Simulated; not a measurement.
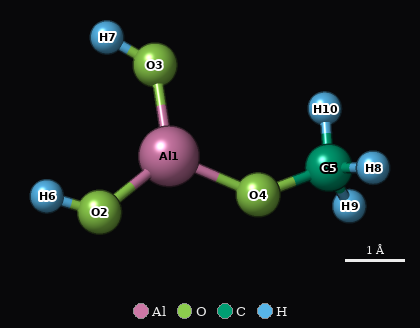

Figure 1. The input geometry (ball-and-stick view, seen at a tilt; atoms are numbered from 1 in the order of the input). Sticks mark near contacts.

# Single-point calculation of CH5AlO3

CH5AlO3, computed with RKS BHLYP-D4/def2-TZVPP.

The geometry comes from this level: PBE0-D4/def2-TZVP.

Input:
```yaml
crystal:
  periodic: [false, false, false]
  atoms:
    - {symbol: Al, position_ang: [-0.611879, -0.631831, -0.016027]}
    - {symbol: O, position_ang: [-0.882352, -2.156779, 0.655968]}
    - {symbol: O, position_ang: [-1.767596, 0.600065, -0.121033]}
    - {symbol: O, position_ang: [0.919740, -0.330076, -0.620409]}
    - {symbol: C, position_ang: [1.517394, 0.775261, -1.233476]}
    - {symbol: H, position_ang: [-1.714135, -2.439081, 1.028452]}
    - {symbol: H, position_ang: [-2.667158, 0.538942, 0.191032]}
    - {symbol: H, position_ang: [2.378766, 1.109674, -0.645295]}
    - {symbol: H, position_ang: [1.878214, 0.500819, -2.230568]}
    - {symbol: H, position_ang: [0.828553, 1.621535, -1.340953]}
basis:
  gaussian: {orbitals: def2-TZVPP}
hamiltonian: {xc: {name: BHLYP}, dispersion: d4}
```

Run as:
```bash
dft run in.yaml --threads 8 --pin off --events-out ev --progress --plain --max-ram 19148MiB
```

Output:
```
Functional definition: BHLYP
  name "BHLYP"
  cite "Becke, J. Chem. Phys. 98, 1372 (1993) doi:10.1063/1.464304"
  cite "Becke, Phys. Rev. A 38, 3098 (1988) doi:10.1103/PhysRevA.38.3098"
  cite "Lee, Yang & Parr, Phys. Rev. B 37, 785 (1988) doi:10.1103/PhysRevB.37.785"
  parameter a = 0.5
  exchange = (1 - a)*b88_x + a*exact_x
  correlation = lyp_c
1352 factors; their error is unknown
mean field evaluation 1: about -13849.5257 eV, gradient 8.3e1 eV
mean field evaluation 2: about -13843.8026 eV, gradient 1.0e2 eV
mean field evaluation 4: about -13860.7658 eV, gradient 2.4e0 eV
mean field evaluation 8: about -13860.7758 eV, gradient 3.4e-2 eV
mean field evaluation 16: about -13860.8320 eV, gradient 2.4e-5 eV
mean field -13860.83202616 eV, -509.3761817520 hartree, gradient 2.4e-5 eV, S^2 0.000000; 0 other end points of the search recorded, 0 dependent functions left out
reference -13860.83221779 eV, -509.3761887943 hartree; 24, 24 occupied and 212, 212 virtual orbitals, 1352 factors
Total energy: -13861.03052359 eV, -509.3834763979 hartree
```

Key numbers:

- outcome: converged
- total energy: −13861.0305 eV
- mean-field energy: −13860.8322 eV
- dispersion energy: −0.1983 eV
- SCF solution under orbital rotations: stable
- hardware: 8 threads of Intel Xeon @ 2.50GHz, 31 GiB of memory available, shared host
- wall time: 1.2 s (CPU time 7.4 s)
- peak memory: 0.58 GiB
